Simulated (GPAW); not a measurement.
Se on a S site in Ta2CS2, Se K edge of atom 9, with 3 Ta at 2.62 Å (pyramidal; the defect atom itself). Method: GPAW, PBE, excited-electron core hole (neutral cell), 20-atom cell with 6.6 Å between holes, 3×3×2 k points, dipole transitions, Gaussian full width 2.33 eV up to 4 eV, rising linearly to 3.5 eV at 25 eV, without spin-orbit coupling.

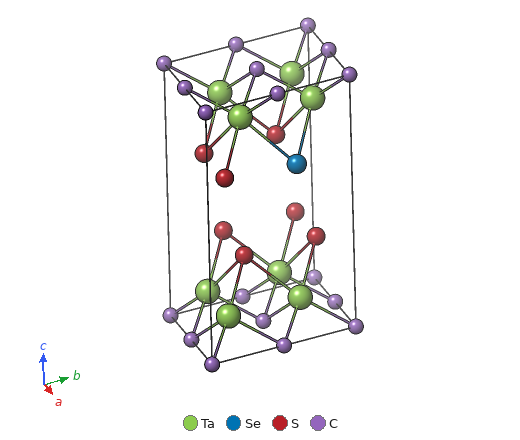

The structure (tantalum green, selenium blue, sulfur red, carbon purple). Bonds to atoms that aren't drawn are left out. Some periodic images of atoms are drawn too.

```xyz
20
Lattice="3.2868 -5.6928 0.0000 -6.5735 0.0000 0.0000 0.0000 0.0000 -8.8237" Properties=species:S:1:pos:R:3 pbc="T T T"
Ta   -3.2964   -3.7911   -7.6529
Ta    0.0116   -3.7901   -7.6531
Ta   -4.9290   -0.9634   -7.6535
Ta   -1.6427   -0.9501   -7.6526
Ta   -1.6428   -4.7453   -1.1852
Ta    1.6439   -4.7513   -1.1938
Ta   -3.2808   -1.8960   -1.1938
Ta   -0.0049   -1.8956   -1.1939
Se   -1.6417   -4.7471   -5.8550
S     1.6441   -4.7458   -6.0242
S    -3.2850   -1.8999   -6.0241
S     0.0004   -1.8988   -6.0243
S    -3.2857   -3.7967   -2.8137
S    -0.0004   -3.7963   -2.8136
S    -4.9296   -0.9491   -2.8135
S    -1.6431   -0.9495   -2.8199
C    -6.5716   -0.0006   -0.0037
C    -3.2874   -0.0006   -0.0038
C    -4.9292   -2.8477   -0.0126
C    -1.6426   -2.8492   -0.0036
```

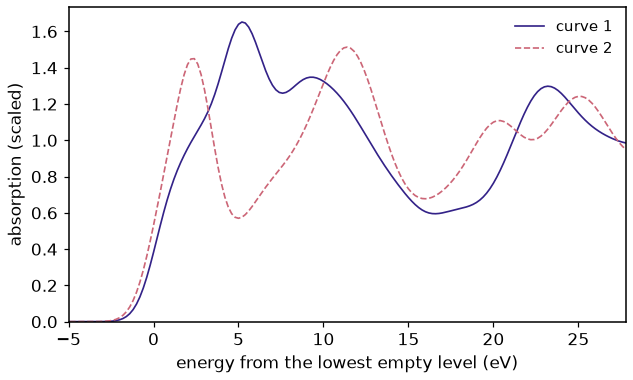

Energy from the lowest empty level; a common scale on which the isotropic spectrum has a mean of 1 over the first 20 eV.

**Question.** The curves are for the electric vector along different Cartesian axes of the cell as given, for this one atom. Which is which?

Curve 1: along z, main maxima 5.2 eV (1.65), 9.2 eV (1.35) and 23.2 eV (1.30). Curve 2: along x (the other in-plane axis gives the same curve within 3 %), main maxima 2.4 eV (1.45), 11.4 eV (1.51) and 25.0 eV (1.24). A K edge sees empty p states; the first features are Se p mixed into the empty d states of the Ta neighbours, and the broad ones above probably into the cations' higher empty bands. Each direction probes the empty orbitals that point along it. The script folds with a Gaussian, whereas the core hole's own line is a Lorentzian, so the onset is too steep and the first peak too high. The cell shows no gap over 0.35 eV; the host's own band filling, the defect's levels or the functional may be the cause.

Run times and hardware (GPAW, PBE, Ta8C4SeS7, 20 atoms, k-mesh 3×3×2, cutoff 400 eV), all on 4 MPI ranks of AMD EPYC (Zen 3), shared host:

| run | spectrum's k-mesh | empty bands | core hole | wall time |
| --- | --- | --- | --- | --- |
| SCF | – | – | – | 2.4 min |
| core-level spectrum | 3×3×2 | 195 | XCH | 6.1 min |

[Banner, clock and machine lines of the logs are left out without a mark of their own.]

[Logs are printed without paths, hosts, clocks, repeated set-up lines and the standing remarks that a program may print on its own settings, such as how far it seeks lower states.]

[Hosts, paths, dates, database ids (printed as entryN), source tags and the programs' standing remarks are cut or masked in the printed files.]

[Lists of maxima count a maximum above −3 eV only where it reaches 4 % of the highest in the window and stands out from its surroundings by 2 % of it (1.5 % where it reaches 55 %); shoulders and weaker maxima are passed over, and of the rest the first, up to two pre-edge ones and the few strongest are named.]
